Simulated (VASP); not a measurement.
# Electron bands of CaC₂ under strain

CaC₂ in the tetragonal space group I4/mmm, with a = 3.869 Å and c = 6.404 Å. Calculated in VASP with the PBEsol functional (10 × 10 × 10 k-points). Changes of the cell edges count from the unstrained cell. Each panel has its zero at its own valence-band top.

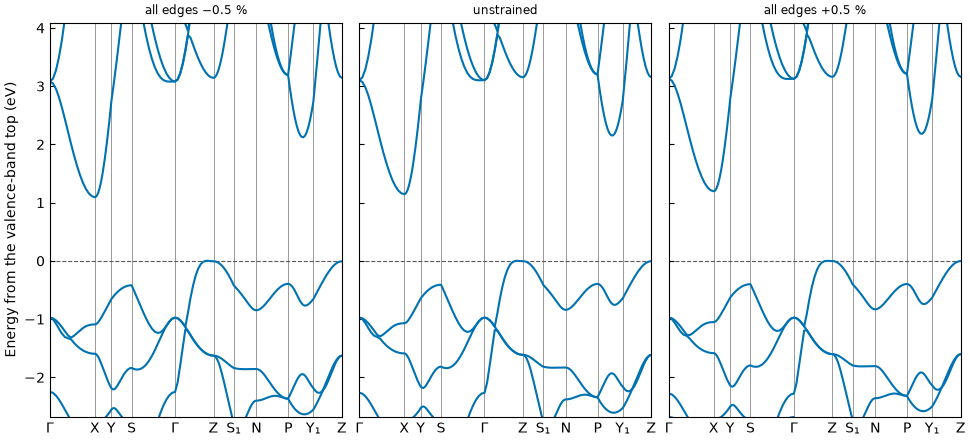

| cell | gap on the path (eV) | smallest vertical gap (eV) | valence top | conduction bottom |
| --- | --- | --- | --- | --- |
| all edges −0.5 % | 1.09 | 2.18 | between Z and Γ (about 20 % of the way from Z) | X |
| unstrained | 1.14 | 2.22 | between Z and Γ (about 13 % of the way from Z) | X |
| all edges +0.5 % | 1.19 | 2.25 | between Z and Γ (about 13 % of the way from Z) | X |

The gap on this path is largest at all edges +0.5 %, 1.19 eV, and smallest at all edges −0.5 %, 1.09 eV. Gaps from PBEsol tend to fall short of measured ones, often by a third or more. Whether CaC₂ takes this structure at room conditions isn't tested here.

What the underlying runs cost (VASP, SCF and bands, PBEsol, CaC2, 3 atoms, k-mesh 10×10×10, cutoff 520 eV): 3 runs, 52 to 62 s each, on 4 MPI ranks of AMD EPYC 7R43 (Zen 3), shared host.
